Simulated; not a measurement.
# CH5BSSi: single points with varied inputs, part 2 of 2

Gaussian basis; the settings change from run to run. The steps go on from the part before.

## Step 7: B2GP-PLYP/def2-TZVPP

Set apart from the defaults: charge -1, multiplicity 2.

in.yaml

```yaml
crystal:
  periodic: [false, false, false]
  atoms:
    - {symbol: B, position_ang: [-0.814441, 1.185079, -0.965420]}
    - {symbol: C, position_ang: [0.073328, 0.052610, -0.417495]}
    - {symbol: Si, position_ang: [0.578927, -0.949210, 1.072189]}
    - {symbol: S, position_ang: [0.571675, -0.024947, -1.969228]}
    - {symbol: H, position_ang: [-0.438588, 2.315533, -0.848883]}
    - {symbol: H, position_ang: [-1.946000, 0.933397, -1.263685]}
    - {symbol: H, position_ang: [1.612329, -1.945814, 0.702589]}
    - {symbol: H, position_ang: [-0.644030, -1.615556, 1.585684]}
    - {symbol: H, position_ang: [1.095399, 0.002610, 2.087251]}
basis:
  gaussian: {orbitals: def2-TZVPP}
total_charge: -1
magnetization: {spin_polarized: true, initial_magnetization: 1}
hamiltonian: {xc: {name: B2GP-PLYP}}
output: {forces: true}
```

On the command line:

```
$ dft run in.yaml --threads 2 --pin off --events-out ev --progress --plain --max-ram 4352MiB
```

Output, shortened:

```text
Functional definition: B2GP-PLYP
  name "B2GP-PLYP"
  cite "Karton, Tarnopolsky, Lamère, Schatz & Martin, J. Phys. Chem. A 112, 12868 (2008) doi:10.1021/jp801805p"
  cite "Becke, Phys. Rev. A 38, 3098 (1988) doi:10.1103/PhysRevA.38.3098"
  cite "Lee, Yang & Parr, Phys. Rev. B 37, 785 (1988) doi:10.1103/PhysRevB.37.785"
[...]
1248 factors; integrals over basis functions are off by at most 9.2e-4 eV
[...]
mean field -20490.84392527 eV, -753.0246250609 hartree, gradient 5.9e-6 eV, S^2 0.762526; 0 other end points of the search recorded, 0 dependent functions left out
12 core orbitals not correlated: weight in the atoms' cores, before any rotation towards them, 1.000 or more for the frozen orbitals, at most 0.000 for the correlated occupied ones
reference -20490.84406199 eV, -753.0246300853 hartree; 12, 11 occupied and 192, 193 virtual orbitals, 1248 factors
second order -18.32318445 eV of doubles, -0.00000000 eV of singles
[...]
Total energy: -20497.44040840 eV, -753.2670413445 hartree
Atom 0 at    -0.814441     1.185079    -0.965420 Å, force     0.392032    -0.409314    -0.059295 eV/Å
Atom 1 at     0.073328     0.052610    -0.417495 Å, force    -0.174767    -0.942266     3.817037 eV/Å
Atom 2 at     0.578927    -0.949210     1.072189 Å, force    -0.832264     1.487213    -1.946805 eV/Å
Atom 3 at     0.571675    -0.024947    -1.969228 Å, force     0.591232     0.178620    -2.747447 eV/Å
Atom 4 at    -0.438588     2.315533    -0.848883 Å, force    -0.112927     0.240136    -0.105570 eV/Å
Atom 5 at    -1.946000     0.933397    -1.263685 Å, force    -0.195082     0.164920    -0.128386 eV/Å
Atom 6 at     1.612329    -1.945814     0.702589 Å, force     0.049961    -0.131754     0.250129 eV/Å
Atom 7 at    -0.644030    -1.615556     1.585684 Å, force     0.173399    -0.267285     0.472251 eV/Å
Atom 8 at     1.095399     0.002610     2.087251 Å, force     0.108415    -0.320271     0.448086 eV/Å
Dipole moment:     0.319607    -0.497292     0.496387 e Å
```

Run time: 33 s. Hardware: 2 threads of Arm Neoverse V1, shared host; peak memory 1 GiB.

Largest force 3.936 eV/Å, ⟨S²⟩ 0.763.

## Step 8: wB97M-V/ANO-RCC-VTZP

Options: atoms shaken by 0.15 Å.

in.yaml

```yaml
crystal:
  periodic: [false, false, false]
  atoms:
    - {symbol: B, position_ang: [-0.833161, 1.321437, -0.842269]}
    - {symbol: C, position_ang: [0.041594, 0.192972, -0.685044]}
    - {symbol: Si, position_ang: [0.690169, -0.902752, 1.156823]}
    - {symbol: S, position_ang: [0.571594, 0.055330, -2.058483]}
    - {symbol: H, position_ang: [-0.466306, 2.570344, -0.891272]}
    - {symbol: H, position_ang: [-2.056507, 0.877882, -1.313966]}
    - {symbol: H, position_ang: [1.434488, -1.968872, 0.642705]}
    - {symbol: H, position_ang: [-0.688887, -1.402979, 1.500551]}
    - {symbol: H, position_ang: [1.093061, 0.098222, 2.022674]}
basis:
  gaussian: {orbitals: ANO-RCC-VTZP}
hamiltonian: {xc: {name: wB97M-V}}
output: {forces: true}
```

The command is unchanged.

Output, shortened:

```text
Functional definition: wB97M-V
  name "wB97M-V"
  cite "Mardirossian & Head-Gordon, J. Chem. Phys. 144, 214110 (2016) doi:10.1063/1.4952647"
  cite "Becke, J. Chem. Phys. 107, 8554 (1997) doi:10.1063/1.475007"
  cite "Vydrov & Van Voorhis, J. Chem. Phys. 133, 244103 (2010) doi:10.1063/1.3521275"
  # Of w^i u^j: cxij and so on, Table III.
[...]
  gx(w, u) = 1 - cx + cx01*u + cx10*w
  gss(w, u) = css00 + css04*u^4 + css10*w + css20*w^2 + css43*w^4*u^3
  gos(w, u) = cos00 + cos10*w + (cos20 + cos21*u)*w^2 + (cos60 + cos61*u)*w^6
[...]
      + integral(e_c_pw_mod_opposite_spin*gos(b97_w_opposite, b97_u_opposite)) + vv10(b, c)
1457 factors; their error is unknown
389 factors; integrals over basis functions are off by at most 1.9e-5 eV
[...]
Total energy: -20549.71254190 eV, -755.1880068193 hartree
Relativity: scalar
Atom 0 at    -0.833161     1.321437    -0.842269 Å, force    -3.835778     2.973308    -2.575027 eV/Å
Atom 1 at     0.041594     0.192972    -0.685044 Å, force     0.640805    -2.505681    10.785122 eV/Å
Atom 2 at     0.690169    -0.902752     1.156823 Å, force    -4.031922     0.953932    -3.551241 eV/Å
Atom 3 at     0.571594     0.055330    -2.058483 Å, force     2.838681    -0.856771    -7.761377 eV/Å
Atom 4 at    -0.466306     2.570344    -0.891272 Å, force    -0.729069    -2.043753     0.455270 eV/Å
Atom 5 at    -2.056507     0.877882    -1.313966 Å, force     2.142281     1.347765     1.212986 eV/Å
Atom 6 at     1.434488    -1.968872     0.642705 Å, force     1.339439    -1.056675    -0.212992 eV/Å
Atom 7 at    -0.688887    -1.402979     1.500551 Å, force     0.615035     0.051885     0.296230 eV/Å
Atom 8 at     1.093061     0.098222     2.022674 Å, force     1.020528     1.135991     1.351030 eV/Å
Dipole moment:     0.310537    -0.251543     0.495357 e Å
```

It took 33 s on 2 threads of Arm Neoverse V1, shared host; peak memory 0.84 GiB.

Largest force 11.091 eV/Å, dipole 3.06 D.

## Step 9: HSE06/STO-3G

Set apart from the defaults: atoms shaken by 0.15 Å, the search for lower states set to full.

in.yaml

```yaml
crystal:
  periodic: [false, false, false]
  atoms:
    - {symbol: B, position_ang: [-0.818461, 1.200143, -0.961928]}
    - {symbol: C, position_ang: [0.094938, 0.003702, -0.423623]}
    - {symbol: Si, position_ang: [0.385074, -1.160232, 0.983602]}
    - {symbol: S, position_ang: [0.547337, -0.100661, -2.182458]}
    - {symbol: H, position_ang: [-0.340716, 2.310502, -0.829755]}
    - {symbol: H, position_ang: [-1.842798, 0.922451, -1.055469]}
    - {symbol: H, position_ang: [1.782619, -2.155978, 0.681108]}
    - {symbol: H, position_ang: [-0.583056, -1.524525, 1.536882]}
    - {symbol: H, position_ang: [0.925515, -0.130081, 2.358556]}
basis:
  gaussian: {orbitals: STO-3G}
hamiltonian: {xc: {name: HSE06}}
scf: {lower_state_search: full}
output: {forces: true}
```

Launched as before.

Output, shortened:

```text
Functional definition: HSE06
  name "HSE06"
  cite "Heyd, Scuseria & Ernzerhof, J. Chem. Phys. 118, 8207 (2003) doi:10.1063/1.1564060"
  cite "Krukau, Vydrov, Izmaylov & Scuseria, J. Chem. Phys. 125, 224106 (2006) doi:10.1063/1.2404663"
  cite "Heyd & Scuseria, J. Chem. Phys. 120, 7274 (2004) doi:10.1063/1.1668634"
  cite "Ernzerhof & Perdew, J. Chem. Phys. 109, 3313 (1998) doi:10.1063/1.476928"
  cite "Perdew, Burke & Ernzerhof, Phys. Rev. Lett. 77, 3865 (1996) doi:10.1103/PhysRevLett.77.3865"
  parent pbe
[...]
  # The whole range is PBE's own exchange, as in plane waves. The composition of these papers is wPBEh.
[...]
393 factors; integrals over basis functions are off by at most 8.2e-5 eV
71 factors; integrals over basis functions are off by at most 2.1e-7 eV
[...]
Total energy: -20260.22432804 eV, -744.5495111821 hartree
Atom 0 at    -0.818461     1.200143    -0.961928 Å, force     6.907604    -0.360548     0.750535 eV/Å
Atom 1 at     0.094938     0.003702    -0.423623 Å, force     0.051926     0.365271    -5.247128 eV/Å
Atom 2 at     0.385074    -1.160232     0.983602 Å, force    16.052397     5.251586    -1.869177 eV/Å
Atom 3 at     0.547337    -0.100661    -2.182458 Å, force    -2.250839     1.438786     5.600786 eV/Å
Atom 4 at    -0.340716     2.310502    -0.829755 Å, force    -0.859915    -1.071727    -0.439612 eV/Å
Atom 5 at    -1.842798     0.922451    -1.055469 Å, force    -4.268826    -0.523961    -0.793543 eV/Å
Atom 6 at     1.782619    -2.155978     0.681108 Å, force    -3.938623     2.121005     0.717269 eV/Å
Atom 7 at    -0.583056    -1.524525     1.536882 Å, force   -10.592467    -4.761121     5.047714 eV/Å
Atom 8 at     0.925515    -0.130081     2.358556 Å, force    -1.101257    -2.459293    -3.766843 eV/Å
Dipole moment:     0.167982    -0.483712     0.076489 e Å
```

It took 0.95 s on 2 threads of Arm Neoverse V1, shared host.

Largest force 16.993 eV/Å, dipole 2.49 D.

## Step 10: r2SCANh/def2-TZVPP

in.yaml

```yaml
crystal:
  periodic: [false, false, false]
  atoms:
    - {symbol: B, position_ang: [-0.814441, 1.185079, -0.965420]}
    - {symbol: C, position_ang: [0.073328, 0.052610, -0.417495]}
    - {symbol: Si, position_ang: [0.578927, -0.949210, 1.072189]}
    - {symbol: S, position_ang: [0.571675, -0.024947, -1.969228]}
    - {symbol: H, position_ang: [-0.438588, 2.315533, -0.848883]}
    - {symbol: H, position_ang: [-1.946000, 0.933397, -1.263685]}
    - {symbol: H, position_ang: [1.612329, -1.945814, 0.702589]}
    - {symbol: H, position_ang: [-0.644030, -1.615556, 1.585684]}
    - {symbol: H, position_ang: [1.095399, 0.002610, 2.087251]}
basis:
  gaussian: {orbitals: def2-TZVPP}
hamiltonian: {xc: {name: r2SCANh}}
```

Same command.

Output, shortened:

```text
Functional definition: r2SCANh
  name "r2SCANh"
  cite "Bursch, Neugebauer, Ehlert & Grimme, J. Chem. Phys. 156, 134105 (2022) doi:10.1063/5.0086040"
  cite "Furness, Kaplan, Ning, Perdew & Sun, J. Phys. Chem. Lett. 11, 8208 (2020) doi:10.1021/acs.jpclett.0c02405"
  cite "Furness, Kaplan, Ning, Perdew & Sun, J. Phys. Chem. Lett. 11, 9248 (2020) doi:10.1021/acs.jpclett.0c03077"
  parent r2scan
[...]
1216 factors; their error is unknown
[...]
mean field -20504.77983615 eV, -753.5367603397 hartree, gradient 2.3e-5 eV, S^2 0.000000; 0 other end points of the search recorded, 0 dependent functions left out
reference -20504.77984922 eV, -753.5367608200 hartree; 23, 23 occupied and 193, 193 virtual orbitals, 1216 factors
Total energy: -20504.77984922 eV, -753.5367608200 hartree
```

Run time: 6.5 s. Hardware: 2 threads of Arm Neoverse V1, shared host; peak memory 0.39 GiB.

## Step 11: The runs in one table

```tsv
level	charge	multiplicity	geometry	functions	energy (eV)	time
B2PLYP/STO-3G	0	1	relaxed	33	-20262.718	1.8 s
LC-wPBE/x2c-TZVPPall	0	1	shaken	216	-20547.244	3.9 s
revPBE/pcseg-2	0	1	shaken	198	-20499.756	2.4 s
r2SCAN0/def2-mTZVP	0	1	relaxed	97	-20503.878	3.9 s
B2PLYP/cc-pVTZ	0	1	shaken	198	-20499.128	61 s
B2GP-PLYP/def2-TZVPP	-1	2	relaxed	216	-20497.440	33 s
wB97M-V/ANO-RCC-VTZP	0	1	shaken	198	-20549.713	33 s
HSE06/STO-3G	0	1	shaken	33	-20260.224	0.95 s
r2SCANh/def2-TZVPP	0	1	relaxed	216	-20504.780	6.5 s
```

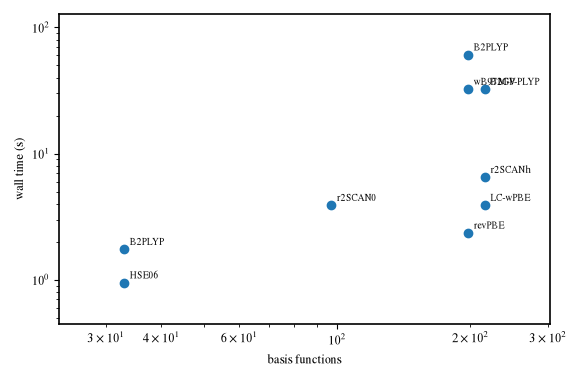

Wall time against the number of basis functions (shared host).

## Step 12: Results

What follows sums up all 2 parts.

| quantity | value |
| --- | --- |
| runs | 9 |
| quickest | HSE06/STO-3G, 0.95 s |
| slowest | B2PLYP/cc-pVTZ, 61 s |
| spread of total energies, same state and geometry | 242.1 eV |
| dipole, same state and geometry | 2.14 to 2.70 D |

Run time spans a factor of 64, from HSE06/STO-3G to B2PLYP/cc-pVTZ. The jobs differ in tasks and options as well as level. The totals spread over 242 eV; they can't be compared across methods or bases. At the PBE0-D4/def2-TZVP geometry and in the same state, runs without warnings or point charges leave forces up to 1.70 eV/Å (B2PLYP/STO-3G), against 17.0 eV/Å where the atoms were moved.
